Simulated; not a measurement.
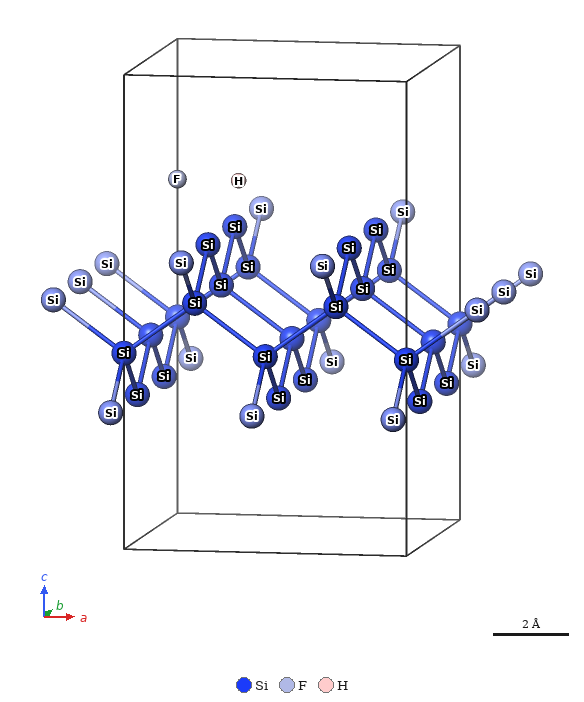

Fig. 1: The input geometry (ball-and-stick view of the cell of the calculation, with the vacuum cut short, seen slightly off an axis; neighbours outside the cell are drawn fainter). An atom can appear more than once, as a periodic image.

**Single-point calculation of Si16HF**

System: Si16HF (slab, 18 atoms in the cell).
Method: DFT PBE, scalar-relativistic, plane waves, PAW, PAW set soft_1, no spin polarisation.

The structure derives from an entry of the Crystallography Open Database. Figures and captions count atoms from 1; the log counts them from 0 in places.

## Log
```
Engine: dft, aarch64-unknown-linux-gnu
Pseudopotentials: kind: paw
Pseudopotential: Si, paw, valence charge 4, recommended cutoff 420 eV (normal), [file]
Pseudopotential: F, paw, valence charge 7, recommended cutoff 420 eV (normal), [file]
Pseudopotential: H, paw, valence charge 1, recommended cutoff 420 eV (normal), [file]
Functional definition: PBE
  parameter kappa = 0.804
  parameter beta = 0.06672455060314922
  exchange = pbe_x(kappa = kappa, mu = beta*pi^2/3)
  correlation = pbe_c(beta = beta)
Crystal: 18 atoms, lattice volume = 1322.961 Å³
Basis set: ecut = 420 eV, 25797 PW (Γ), exchange–correlation on 108×108×300 points (8 copies of the dense FFT grid, shifted against one another)
Bands: 54, of which v1, the nominal top of the filled ones, is band 36 counted from 1 (35 counted from 0)
Symmetry: 2 space group operations
Space group: Pm (ITA 6), of the structure as read, at distance tolerance 1.1e-4 Å
k-points: 9 of 16 (time reversal used)
Non-local potential: Si, projectors of the file, l = 0: 2, l = 1: 2, l = 2: 1
Non-local potential: F, projectors of the file, l = 0: 2, l = 1: 2, l = 2: 1
Non-local potential: H, projectors of the file, l = 0: 2, l = 1: 1
PAW form: soft (Blöchl's): semilocal exchange-correlation on the pseudo side does not see the compensation charge
PAW one-centre angular grid: Si, 110 points (default); XC on 64 Gauss nodes
PAW one-centre angular grid: F, 110 points (default); XC on 64 Gauss nodes
PAW one-centre angular grid: H, 110 points (default); XC on 64 Gauss nodes
Initial density: superposition of atomic densities (neutral atoms: chi_scale 0, normalization atom)
Initial wavefunctions: pseudopotential atomic-orbital guess
Functional: x = pbe(κ = 0.804, μ = 0.2195149727645171), c = pbe(β = 0.06672455060314922)
SCF iter   1: F=—  HF=-10984.633188 eV  |F-HF|=—  |Δ(HF+E_count)|=         —  Δρ=2.54e-2  dr2=1.13e1  ethr=3.10e-3  p=0.000 e·Å  D=9.61e-8 V/Å  ΔV_dip=-0.00 eV  dr2_dipole=1.34e-1  V_vac-E_F(+/−)=6.15/6.15 eV  ⟨swp⟩=10.7  Hψ=3211  notcnv=0  defer=15
efield: sawtooth ramp at fractional position 0.7937 (placed from the atoms, in the widest stretch of the axis that holds none; the zero of the levels goes with the place), width 0.0400; the density the first Hamiltonian is built on has a dipole p = 0.000 e·Å; the dipole correction subtracts the counter field D = 9.61e-8 V/Å, which shifts the + side's vacuum level by -0.00 eV against the − side's; the planar-averaged density in the ramp window peaks in size at 2.0e-7 e/Å³
preconditioner: auto → LDOS  [metal: Δε(μ)=0.026 eV  Ē_g=7.058 eV  σ=0.050 eV  W_gap=0.27  n_scr=102 (ndim 8)  ℏωp=8.5 eV  f_vac=0.592  D(μ)=7.90/eV (n_scr^D=26)  β→1.0]
SCF iter   2: F=—  HF=-10989.343176 eV  |F-HF|=—  |Δ(HF+E_count)|=    4.71e0  Δρ=9.03e-2  dr2=1.63e2  ethr=3.10e-3  p=-0.345 e·Å  D=-4.71e-2 V/Å  ΔV_dip=1.04 eV  dr2_dipole=1.33e1  V_vac-E_F(+/−)=6.10/5.05 eV  ⟨swp⟩=4.6  Hψ=1418  notcnv=0  defer=100  recentre
SCF iter   3: F=—  HF=-10982.853774 eV  |F-HF|=—  |Δ(HF+E_count)|=    6.49e0  Δρ=1.61e-2  dr2=4.34e0  ethr=3.10e-3  p=-0.045 e·Å  D=-6.10e-3 V/Å  ΔV_dip=0.13 eV  dr2_dipole=5.32e-2  V_vac-E_F(+/−)=5.94/5.81 eV  ⟨swp⟩=3.8  Hψ=1296  notcnv=0  defer=95
SCF iter   4: F=—  HF=-10981.856111 eV  |F-HF|=—  |Δ(HF+E_count)|=   9.98e-1  Δρ=2.60e-3  dr2=1.58e-1  ethr=3.10e-3  p=-0.098 e·Å  D=-1.34e-2 V/Å  ΔV_dip=0.30 eV  dr2_dipole=6.83e-3  V_vac-E_F(+/−)=5.64/5.34 eV  ⟨swp⟩=3.0  Hψ=994  notcnv=0  defer=95
SCF iter   5: F=—  HF=-10981.846669 eV  |F-HF|=—  |Δ(HF+E_count)|=   9.44e-3  Δρ=1.61e-3  dr2=5.30e-2  ethr=2.19e-4  p=-0.115 e·Å  D=-1.58e-2 V/Å  ΔV_dip=0.35 eV  dr2_dipole=9.35e-4  V_vac-E_F(+/−)=5.68/5.33 eV  ⟨swp⟩=2.7  Hψ=724  notcnv=0  defer=95
SCF iter   6: F=—  HF=-10981.838136 eV  |F-HF|=—  |Δ(HF+E_count)|=   8.53e-3  Δρ=6.15e-4  dr2=8.99e-3  ethr=7.36e-5  p=-0.124 e·Å  D=-1.70e-2 V/Å  ΔV_dip=0.38 eV  dr2_dipole=4.07e-4  V_vac-E_F(+/−)=5.71/5.33 eV  ⟨swp⟩=2.0  Hψ=527  notcnv=0  defer=95
SCF iter   7: F=—  HF=-10981.836270 eV  |F-HF|=—  |Δ(HF+E_count)|=   1.87e-3  Δρ=1.97e-4  dr2=7.33e-4  ethr=1.25e-5  p=-0.133 e·Å  D=-1.82e-2 V/Å  ΔV_dip=0.40 eV  dr2_dipole=7.63e-7  V_vac-E_F(+/−)=5.73/5.33 eV  ⟨swp⟩=2.2  Hψ=648  notcnv=0  defer=95
SCF iter   8: F=—  HF=-10981.836144 eV  |F-HF|=—  |Δ(HF+E_count)|=   1.26e-4  Δρ=3.68e-5  dr2=4.55e-5  ethr=1.02e-6  p=-0.135 e·Å  D=-1.85e-2 V/Å  ΔV_dip=0.41 eV  dr2_dipole=1.68e-8  V_vac-E_F(+/−)=5.74/5.33 eV  ⟨swp⟩=2.0  Hψ=689  notcnv=0  defer=95
SCF iter   9: F=—  HF=-10981.836242 eV  |F-HF|=—  |Δ(HF+E_count)|=   9.76e-5  Δρ=1.34e-5  dr2=7.31e-6  ethr=6.33e-8  p=-0.136 e·Å  D=-1.85e-2 V/Å  ΔV_dip=0.41 eV  dr2_dipole=9.35e-7  V_vac-E_F(+/−)=5.74/5.33 eV  ⟨swp⟩=2.0  Hψ=643  notcnv=0  defer=95
SCF iter  10: F=—  HF=-10981.836245 eV  |F-HF|=—  |Δ(HF+E_count)|=   3.03e-6  Δρ=4.48e-6  dr2=6.57e-7  ethr=1.02e-8  p=-0.135 e·Å  D=-1.85e-2 V/Å  ΔV_dip=0.41 eV  dr2_dipole=3.74e-9  V_vac-E_F(+/−)=5.74/5.33 eV  ⟨swp⟩=2.0  Hψ=604  notcnv=0  defer=95
SCF iter  11: F=—  HF=-10981.836245 eV  |F-HF|=—  |Δ(HF+E_count)|=   2.92e-7  Δρ=1.53e-6  dr2=1.01e-7  ethr=9.12e-10  p=-0.135 e·Å  D=-1.85e-2 V/Å  ΔV_dip=0.41 eV  dr2_dipole=1.01e-8  V_vac-E_F(+/−)=5.74/5.33 eV  ⟨swp⟩=2.0  Hψ=671  notcnv=0  defer=95
SCF iter  12: F=-10981.836245 eV  HF=-10981.836245 eV  |F-HF|=2.56e-8  |Δ(HF+E_count)|=   7.25e-8  Δρ=5.27e-7  dr2=9.96e-9  ethr=1.39e-10  p=-0.135 e·Å  D=-1.85e-2 V/Å  ΔV_dip=0.41 eV  dr2_dipole=9.62e-10  V_vac-E_F(+/−)=5.74/5.33 eV  ⟨swp⟩=24.7  Hψ=5058  notcnv=0
SCF 1 converged in 12 iterations: F = -10981.836245 eV  dr2 = 9.96e-9
  greatest PAW one-centre occupation: 0.934 electrons in one spin orbital (limit 2), on the F atom at site 16 (counted from 0), in its partial waves of l = 0
```

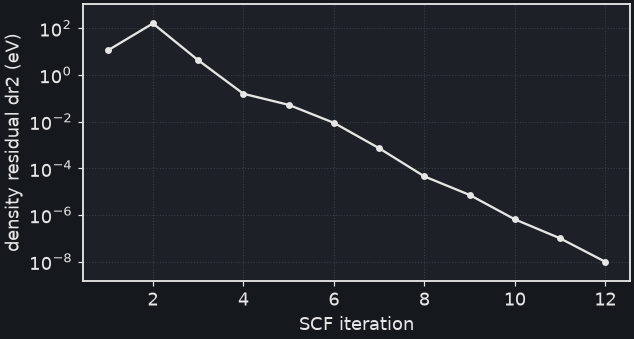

Fig. 2: Convergence of the self-consistent field: density residual dr2 against the SCF iteration. The residual comes down, with one marked jump up, by a factor of about 15, at step 2.

```
WARN: The output density's exchange-correlation potential varies sharply where the density is thin. Do not read a vacuum level from v_tot or v_xc, or from such a field of the output density. On a cell that repeats whose density bears no net charge and no dipole along the vacuum's axis use v_es (v_loc + v_h of the components); under efield.dipole_correction with no amplitude use v_es + v_field, which holds any external_charges[].barrier, or the levels of the report's work_function block, which leave it out; under a non-zero efield.amplitude the vacuum is tilted and has no level; on a cell that repeats and bears such a dipole with no correction it is tilted too, and efield.dipole_correction with no amplitude gives each side of its ramp a level where efield: is served; in a cell that repeats whose density bears a net charge (total_charge, or a fill off its count) it is curved and has none; of a slab under crystal.periodic whose density bears no net charge use v_es, which has a level on each side, short of where the two are joined; of another it falls or rises all the way out and has none; of a slab beside external_charges read slab_vacuum_level instead, which it has where they leave it neutral. The grid or the basis barely resolves most such structure, and the values can differ between equally converged runs; as a rule a tighter scf.convergence.dr2_threshold does not remove it. Where the density itself ripples (under the LDA too) a higher basis.ecutwfc lessens it. The files hold the spikes' plane waves up to the density's cutoff. Files: v_tot_of_output_density and the like, and their columns of v_z.tsv (output.write_potential); v_xc_of_output_density and the like, and their columns of v_comp_z.tsv (output.write_potential_components). Measured: with its Gaussian average of σ = 0.25 Å subtracted twice, the exchange-correlation potential is over 0.1 eV at 188 of the grid points where the equally averaged density (valence and model cores) is under 1e-3 e/Å³, and 0.366 eV at the most among them, at an averaged density of 9.4e-4 e/Å³. The input density's (outcome.potential() and, of a run that writes arrays, v_tot and v_xc) is over 0.1 eV, so measured, at 190 points of its own thin density, 0.366 eV at the most. See output.write_potential in the manual, Limitations
SCF converged after 12 iterations
Free energy (F): -10981.836245 eV
Harris-Foulkes:  -10981.836245 eV  (|F-HF|=2.56e-8)
Internal energy: -10981.822750 eV  (E = F + TS)
E sigma→0 (E₀):  -10981.829498 eV
Entropy (-TS):   -0.013495 eV (-0.750 meV/atom)
Fermi energy:    -2.592426 eV
Dipole field:    D = -0.018516 V/Å  (p = -0.135373 e·Å, saw-weighted, corrected)
Work function:   Φ+ = 5.7393 eV   Φ− = 5.3299 eV
Levels:          The Fermi level and band energies are counted from a zero that moves with the ramp; work functions are not
--- Per-component energies (eV) ---
  E_band       = -535.235230
  E_kinetic    = 817.384115
  E_local      = -15583.882244  (includes V_loc(G=0)·N_el)
  E_nonlocal   = 449.550211
  E_hartree    = 7358.117386
  E_xc         = -966.878727
  E_vxc        = -842.963004  (∫ρ·V_xc dr)
  E_paw        = -8382.445116  (= ΣΔE_a)
  E_vpaw       = -90.961585  (= ΣTr[D̂ρ^β])
  E_aug_tail   = 0.000677  (compensation charges beyond the density's cutoff)
  E_efield     = 0.001253  (sawtooth field / dipole correction)
  E_vefield    = -0.597632  (∫n·V_field dr)
  E_ewald      = 5326.329693
  E_smearing   = -0.013495  (= −TS)
  E_closure    = -0.000000  (closes the sum)
  Σ components = -10981.836245   (vs F -10981.836245, Δ=0.00e0)
--- Forces (eV/Å), atoms counted from 1 ---
  atom   1  Si     0.11903495     0.00000000     0.24840935
  atom   2  Si    -0.19838565     0.00000000     0.05303240
  atom   3  Si    -0.10790026     0.00000000     0.20054429
  atom   4  Si     0.20955723     0.00000000     0.02529625
  atom   5  Si     0.02281242    -0.12482971    -0.15785969
  atom   6  Si     0.02281242     0.12482971    -0.15785969
  atom   7  Si    -0.11733680     0.00764518    -0.09707426
  atom   8  Si    -0.11733680    -0.00764518    -0.09707426
  atom   9  Si    -0.12748550    -0.28858973     0.14403176
  atom  10  Si    -0.12748550     0.28858973     0.14403176
  atom  11  Si    -0.03774127    -0.07507839     0.05414626
  atom  12  Si    -0.03774127     0.07507839     0.05414626
  atom  13  Si     0.82390048     0.00000000     3.76384051
  atom  14  Si    -0.00648429     0.00000000     0.04109681
  atom  15  Si    -0.18682828     0.00000000     0.11232822
  atom  16  Si     0.04466640     0.00000000     0.05516911
  atom  17  F     -0.44647000     0.00000000    -2.04425521
  atom  18  H      0.26840722     0.00000000    -2.34194099
  max |Σ_I F_I| component: 8.87e-6 eV/Å
--- Band table (eV; the first three rows and the last of 9) ---
  k-point 0: bands = ["-25.4203", "-13.4524", "-12.0398", "-11.9371", "-11.7377", "-11.3281", "-10.3290", "-10.1078", "-9.9981", "-9.6992", "-9.3733", "-9.1558", "-8.5151", "-8.5000", "-7.8750", "-7.7480", "-7.4193", "-7.0377", "-6.5349", "-5.5107", "-5.4882", "-4.7723", "-4.5914", "-4.4585", "-4.3863", "-4.2596", "-3.9860", "-3.9383", "-3.8522", "-3.6525", "-3.5943", "-3.5155", "-3.4455", "-3.1938", "-2.9097", "-2.5067", "-2.3359", "-2.3111", "-1.8897", "-1.6200", "-1.2124", "-0.9161", "-0.7617", "-0.4171", "-0.1389", "0.0791", "0.0870", "0.0936", "0.1154", "0.1686", "0.2899", "0.6018", "0.7446", "1.1221"]
  k-point 1: bands = ["-25.4203", "-13.3245", "-12.4086", "-11.8023", "-11.6015", "-11.1925", "-10.7452", "-10.5629", "-10.1510", "-9.7284", "-9.0298", "-8.4848", "-8.3909", "-7.9441", "-7.7278", "-7.6429", "-7.4280", "-7.0239", "-6.5308", "-5.6718", "-5.6560", "-5.3175", "-5.1834", "-4.7357", "-4.6327", "-4.5243", "-4.2954", "-3.7595", "-3.7279", "-3.5973", "-3.5106", "-3.4937", "-3.3890", "-3.1813", "-2.9868", "-2.7603", "-2.5621", "-2.3540", "-1.9960", "-1.7673", "-1.1149", "-0.6810", "-0.2615", "-0.2131", "-0.1524", "0.0687", "0.2185", "0.5861", "0.6375", "0.7476", "1.1164", "1.2329", "1.2958", "1.3078"]
  k-point 2: bands = ["-25.4203", "-12.9804", "-12.9255", "-11.4783", "-11.3162", "-11.2210", "-11.1762", "-10.8414", "-10.6895", "-9.2271", "-8.7261", "-8.4089", "-7.8469", "-7.8433", "-7.7753", "-7.4805", "-7.1049", "-6.6891", "-6.1329", "-6.1167", "-5.6201", "-5.5871", "-5.5387", "-5.5148", "-5.4906", "-5.4287", "-4.0660", "-4.0409", "-3.6273", "-3.2233", "-3.2143", "-3.2100", "-3.1928", "-3.0362", "-2.8722", "-2.6921", "-2.5777", "-2.5590", "-2.5569", "-2.1733", "-0.8077", "-0.7594", "-0.5022", "-0.3147", "0.0377", "0.2373", "0.2980", "0.9504", "1.1570", "1.4043", "1.4835", "1.4857", "1.6957", "1.7606"]
  k-point 8: bands = ["-25.4203", "-12.5529", "-12.4606", "-12.4548", "-12.4233", "-10.8912", "-10.6536", "-10.6240", "-10.5908", "-9.1229", "-8.4230", "-8.4142", "-8.3703", "-7.7206", "-7.3929", "-6.8143", "-6.7025", "-6.6625", "-6.5312", "-6.4233", "-5.5658", "-5.5281", "-5.5111", "-5.4709", "-5.4360", "-5.4332", "-5.3783", "-5.2597", "-3.5843", "-3.1328", "-3.1058", "-3.0694", "-2.9476", "-2.8572", "-2.8431", "-2.8235", "-2.1111", "-1.9989", "-1.9883", "-1.9088", "-1.6401", "-1.6361", "-1.6251", "-1.0964", "0.0409", "1.4100", "1.4155", "1.4517", "1.6445", "1.8887", "1.9250", "1.9311", "2.0006", "2.0017"]
```

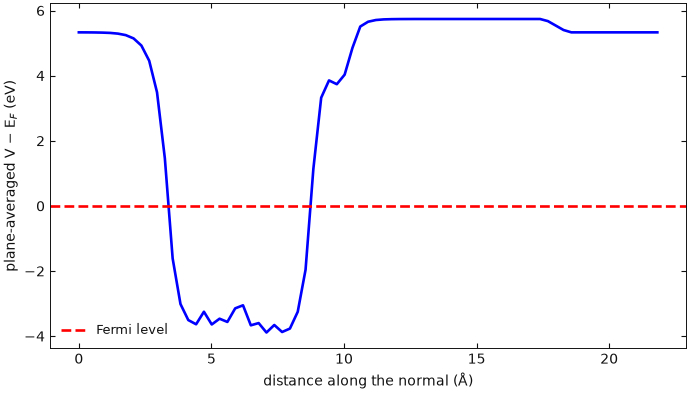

Fig. 3: Plane average of the electrostatic potential energy of an electron across the cell, from the Fermi level. The vacuum level lies 5.74 eV above the Fermi level on the upper side and 5.33 eV on the lower.

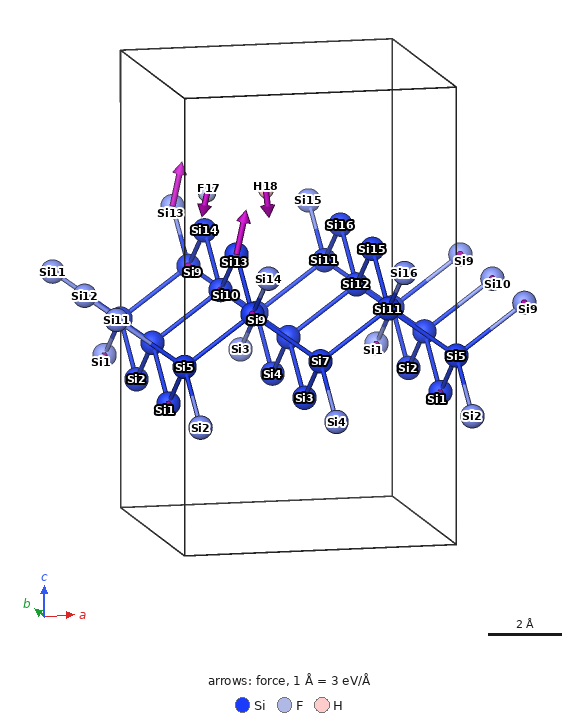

Fig. 4: Forces on the atoms as pink arrows (ball-and-stick view of the cell of the calculation, with the vacuum cut short, seen slightly off an axis; neighbours outside the cell are drawn fainter; atoms are numbered from 1 in the order of the input); the smallest are left out. The largest act on Si13 (3.85 eV/Å); H18 (2.36 eV/Å); F17 (2.09 eV/Å). The geometry is not a stationary point of this energy.

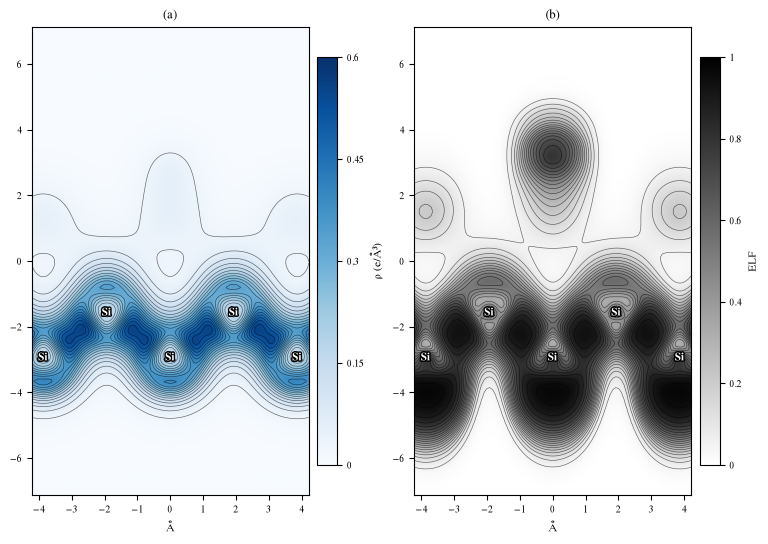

Fig. 5: (a) valence pseudo-density; (b) electron localisation function on the (100) plane of the calculation cell, a cut from vacuum to vacuum. Si–Si (2.37 Å): the density is about 0.55 e/Å³ at the midpoint, a local maximum along the line; the ELF peaks at about 0.95 between the atoms, which marks a shared electron pair. The density dies away to nearly zero in the vacuum. The fields are those of the smooth PAW valence density.

The run was set up as follows.

## Input file
```yaml
crystal:
  lattice:
    - [7.7350714036, 0.0, 0.0]
    - [0.0, 7.7350714036, 0.0]
    - [0.0, 0.0, 22.1115149105]
  atoms:
    - { symbol: Si, position: [0.0, 0.25, 0.1809012189] }
    - { symbol: Si, position: [0.0, 0.75, 0.1809012189] }
    - { symbol: Si, position: [0.5, 0.25, 0.1809012189] }
    - { symbol: Si, position: [0.5, 0.75, 0.1809012189] }
    - { symbol: Si, position: [0.0, 0.0, 0.2427414125] }
    - { symbol: Si, position: [0.0, 0.5, 0.2427414125] }
    - { symbol: Si, position: [0.5, 0.0, 0.2427414125] }
    - { symbol: Si, position: [0.5, 0.5, 0.2427414125] }
    - { symbol: Si, position: [0.25, 0.0, 0.3061985321] }
    - { symbol: Si, position: [0.25, 0.5, 0.3061985321] }
    - { symbol: Si, position: [0.75, 0.0, 0.3061985321] }
    - { symbol: Si, position: [0.75, 0.5, 0.3061985321] }
    - { symbol: Si, position: [0.25, 0.25, 0.3668457337] }
    - { symbol: Si, position: [0.25, 0.75, 0.3668457337] }
    - { symbol: Si, position: [0.75, 0.25, 0.3668457337] }
    - { symbol: Si, position: [0.75, 0.75, 0.3668457337] }
    - { symbol: F, position: [0.1417269206, 0.25, 0.44644227] }
    - { symbol: H, position: [0.3582730794, 0.25, 0.44644227] }
basis:
  ecutwfc: 420
kpoints:
  mp_grid: { grid: [4, 4, 1] }
hamiltonian:
  xc: pbe
  pseudopotentials: { kind: paw, paw: { folder: soft_1 } }
scf:
  occupations: { method: gaussian, width: 0.05 }
output:
  forces: true
  eigenvalues: true
  write_density: true
  write_potential: true
  elf: true
  volumetric_format: npy
efield:
  axis: 3
  dipole_correction: true
  ramp_width: 0.04
```

Launched with:
```bash
dft run input.yaml --threads 1 --pin off --max-ram 3072MiB --backend cpu --events-out ev --progress --plain --runs-dir out
```

## Summary

```csv
quantity,value
outcome,converged
electrons treated,72
free energy,−10981.8362 eV
"work function, top face",5.74 eV
"work function, bottom face",5.33 eV
Fermi energy,−2.592 eV
gap on the k-point mesh,none (metallic)
work function (upper face),5.74 eV
largest force (length of the vector),3.853 eV/Å
hardware,"1 thread of Arm Neoverse V2, 24 GiB of memory available, shared host"
wall time,89 s
peak memory,1.2 GiB
```

## Remarks

Warnings of the run: the exchange-correlation potential is rough where the density is thin.
